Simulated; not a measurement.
# Spectral function of monolayer WSeS

A single sheet of WSeS, cut from the crystal (space group P3̄m1), with relaxed atoms (a = 3.156 Å in the plane). On the left, the states along lines of the zone; on the right, cuts at fixed wave vector, each scaled to its own maximum. Computed with LDA (a plane-wave cutoff of 420 eV and 12 × 12 × 1 k-points). Zero is the highest filled state on the path.

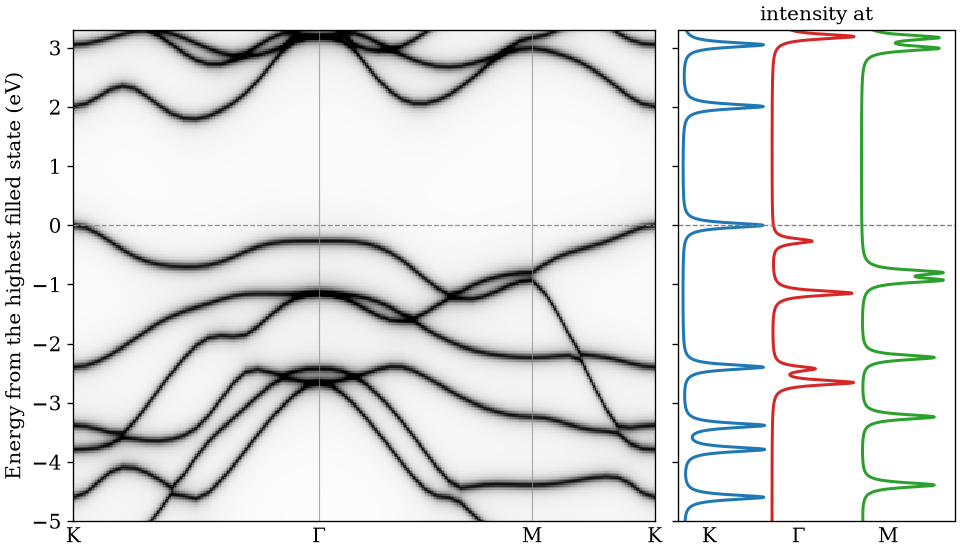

The highest filled state on the path lies at K, the lowest empty one between Γ and K, about 50 % of the way from Γ: an indirect gap of 1.80 eV, with 2.01 eV for the smallest vertical step, at K. The layer is polar: the vacuum levels on its two sides differ by 0.7 eV, and that field shifts the states of one face against those of the other. The curve at M has its uppermost filled peaks at −0.80 and −0.93 eV.

For this picture levels are drawn 100 meV wide (full width at half height), and joined by number between the computed points, so a crossing can look like a narrow gap; dark means much weight. Intensities here are pure spectral weight; light polarisation and matrix elements would change them. Photoemission itself sees only the part below zero. Whether WSeS takes this crystal structure at room conditions isn't tested here. Gaps from this functional are too small as a rule. Spin–orbit coupling is left out; with W it would split and shift some states.

Run time: 15 s on 2 threads of Arm Neoverse V2, shared host (SCF, states at listed k-points, fields at the nuclei and DOS, LDA, WSeS, 3 atoms, k-mesh 12×12×1, cutoff 420 eV).
